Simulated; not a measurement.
# The band structure of YSn₃

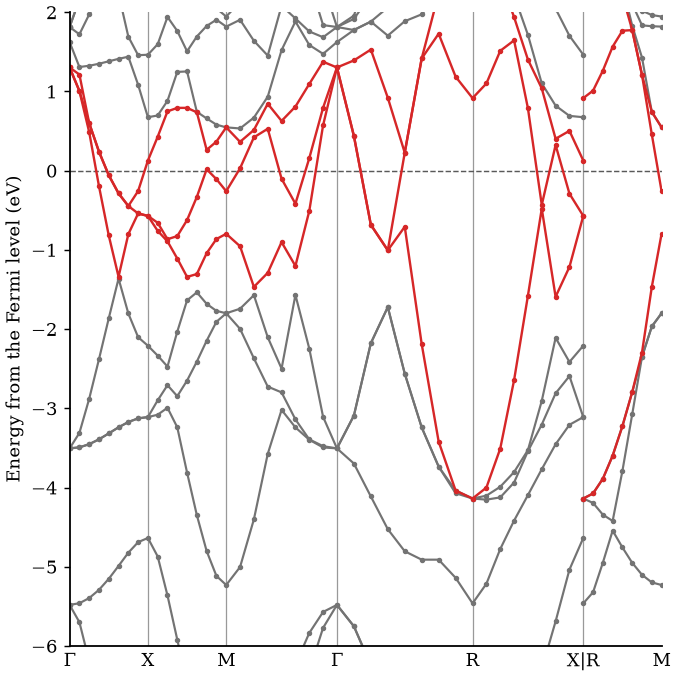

YSn₃ in the cubic space group Pm3̄m, a = 4.666 Å. The plot shows bands computed with r²SCAN (a plane-wave cutoff of 500 eV and 8 × 8 × 8 k-points). Dots are the computed points. Zero is the Fermi level.

There is no gap: three bands pass through the Fermi level on the path. The lowest of them runs from −4.14 eV at R to 1.30 eV at Γ. Another, higher up, runs from −1.00 eV between Γ and R (about 38 % of the way from Γ) to 1.77 eV between M and R (about 38 % of the way from M). No spin–orbit coupling is included, which for Sn changes the bands noticeably.

Cost of the run (SCF, states at listed k-points, bands and DOS, r2SCAN, YSn3, 4 atoms, k-mesh 8×8×8, cutoff 500 eV, dense mesh 10×10×10): 9 s of wall time on 4 threads of Intel Xeon Platinum 8488C (Sapphire Rapids), shared host.
